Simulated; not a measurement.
# Br_i in LiBr by PBEsol and r²SCAN

A Br interstitial, placed in a void with 8 neighbours (Br_i) in LiBr (Fm3̄m), in a supercell of 54 atoms, run with PBEsol and with r²SCAN, both on PBEsol geometries. Chemical potentials are those of the pure elements in each functional. For Br this is the Br-rich limit, where the defect costs the least; other conditions shift all charge states alike. Each panel has its own valence edge at zero. The table lists the levels that lie inside the gap in both.

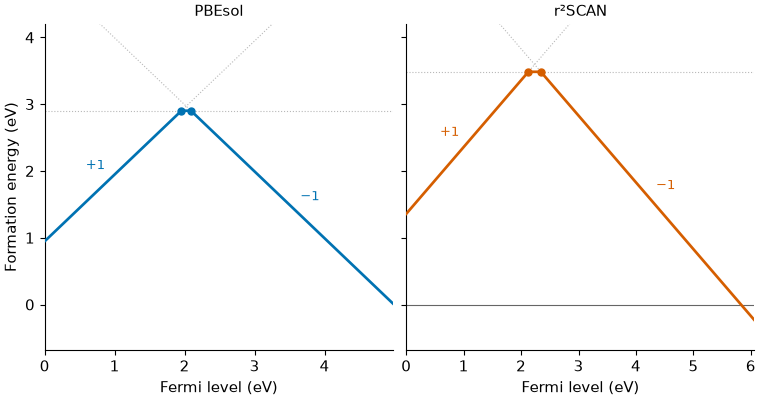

| level above the valence edge (eV) | PBEsol | r²SCAN |
| --- | --- | --- |
| ε(+1/0) | 1.95 | 2.13 |
| ε(0/−1) | 2.09 | 2.34 |
| gap | 4.98 | 6.06 |

The gap opens from 4.98 eV in PBEsol to 6.06 eV in r²SCAN. Through the gap the lowest state goes +1 → 0 → −1 in both. Of the levels inside both gaps, counted from each one's valence edge, ε(0/−1) moves the most, up by 0.25 eV. Under these conditions the neutral defect costs 2.90 eV in PBEsol and 3.48 eV in r²SCAN. Charge states from +1 to −1 were run. Only this site was run; in some charge states another one may be lower. Where a line runs below zero the crystal would take up the defect until the Fermi level has moved. Dotted lines continue the other charge states.

Values given without a source come from calculations.

Measured cost of this study's runs, whether or not they are used above, all on 4 threads of Arm Neoverse N1, shared host:

| run | level | formula | atoms | charge | k-mesh | cutoff | runs | wall time |
| --- | --- | --- | --- | --- | --- | --- | --- | --- |
| relaxation of atoms | PBEsol | Li27Br28 | 55 | -1 to +1 | 1×1×1 | 420 eV | 2 | 1.7 to 4.3 min each |
| relaxation of atoms | PBEsol, spin-polarised | Li27Br28 | 55 | 0 to +1 | 1×1×1 | 420 eV | 2 | 4.9 to 7.5 min each |
| SCF | PBEsol | LiBr | 54 | 0 | 1×1×1 to 2×2×2 | 420 eV | 2 | 13 to 23 s each |
| SCF and bands | PBEsol | LiBr | 2 | 0 | 9×9×9 | 420 eV | 2 | 1.3 s each |
| SCF, from a saved state | PBEsol | Li27Br28 | 55 | -1 to +1 | 2×2×2 | 420 eV | 2 | 1.8 to 1.9 min each |
| SCF, from a saved state | PBEsol, spin-polarised | Li27Br28 | 55 | 0 | 2×2×2 | 420 eV | 3 | 3.8 to 4.1 min each |
| SCF and fields at the nuclei, from a saved state | PBEsol, spin-polarised | Li27Br28 | 55 | 0 to +1 | 2×2×2 | 420 eV | 2 | 4.2 min each |
| place-levels (post-processing) | PBEsol | Li27Br28 | 55 | 0 | – | – | 1 | 0.85 s |
| SCF | r2SCAN | Li27Br28 | 55 | -1 to +1 | 2×2×2 | 500 eV | 2 | 2.1 to 2.5 min each |
| SCF | r2SCAN, spin-polarised | Li27Br28 | 55 | 0 to +1 | 2×2×2 | 500 eV | 2 | 7.7 min each |
| SCF and bands | r2SCAN | LiBr | 2 | 0 | 6×6×6 | 500 eV | 1 | 3.3 s |
| place-levels (post-processing) | r2SCAN | Li27Br28 | 55 | 0 | – | – | 1 | 0.43 s |

Each time is that of one step. Some steps read the files of earlier runs, which need not all be listed here.
